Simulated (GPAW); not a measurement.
The Mg K edge of atom 2 in MgSe (F-43m), with 4 Se at 2.57 Å (tetrahedral, site symmetry -43m), was computed in 3 ways: full core hole (charged cell), half core hole and no core hole. Program and functional: GPAW, LDA, Gaussian full width 0.9 eV up to 4 eV, rising linearly to 3.5 eV at 25 eV; cells of 2 and 12 atoms (the run without a hole in the smaller).

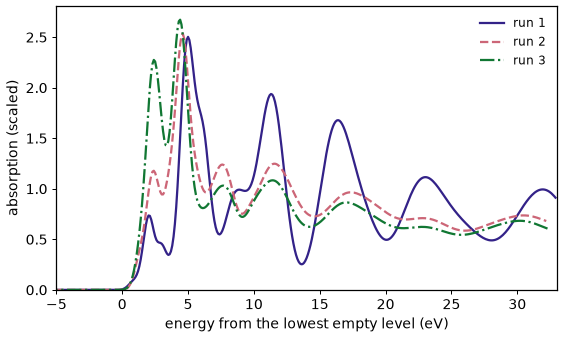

Each run is counted from its own lowest empty level or Fermi level and scaled to a mean of 1 over its first 20 eV.

Q: Which run is which?

Run 1: no core hole (area from −2 to 6 eV 5.3, main maxima 2.0 eV (0.74), 5.0 eV (2.50), 11.3 eV (1.94), 16.4 eV (1.68) and 23.0 eV (1.12)). Run 2: half core hole (area from −2 to 6 eV 6.6, main maxima 2.4 eV (1.18), 4.6 eV (2.54), 7.6 eV (1.24) and 11.6 eV (1.25)). Run 3: full core hole (charged cell) (area from −2 to 6 eV 8.2, main maxima 2.4 eV (2.28), 4.4 eV (2.67), 7.7 eV (1.03) and 11.4 eV (1.08)). With each curve scaled to its own mean, the area from −2 to 6 eV with the hole is 8.2 against 5.3, and the centre of weight from −1 to 20 eV moves by -1.7 eV: the hole pulls the absorber's empty states down.

Measured cost of this study's runs, whether or not they are used above (GPAW, LDA, MgSe, cutoff 430 eV), all on 4 MPI ranks of Arm Neoverse V2, shared host:

| run | atoms | k-mesh | spectrum's k-mesh | empty bands | core hole | wall time |
| --- | --- | --- | --- | --- | --- | --- |
| SCF | 2 | 7×7×7 | – | – | – | 3.5 s |
| core-level spectrum | 2 | 7×7×7 | 4×4×4 | 34 | – | 9.3 s |
| core-level spectrum | 12 | 2×2×2 | 3×2×3 | 189 | FCH | 2.6 min |
| core-level spectrum | 12 | 2×2×2 | 3×2×3 | 189 | HCH | 2.6 min |

[Hosts, paths, dates, database ids (printed as entryN), source tags and the programs' standing remarks are cut or masked in the printed files.]

[Lists of maxima count a maximum above −3 eV only where it reaches 4 % of the highest in the window and stands out from its surroundings by 2 % of it (1.5 % where it reaches 55 %); shoulders and weaker maxima are passed over, and of the rest the first, up to two pre-edge ones and the few strongest are named.]
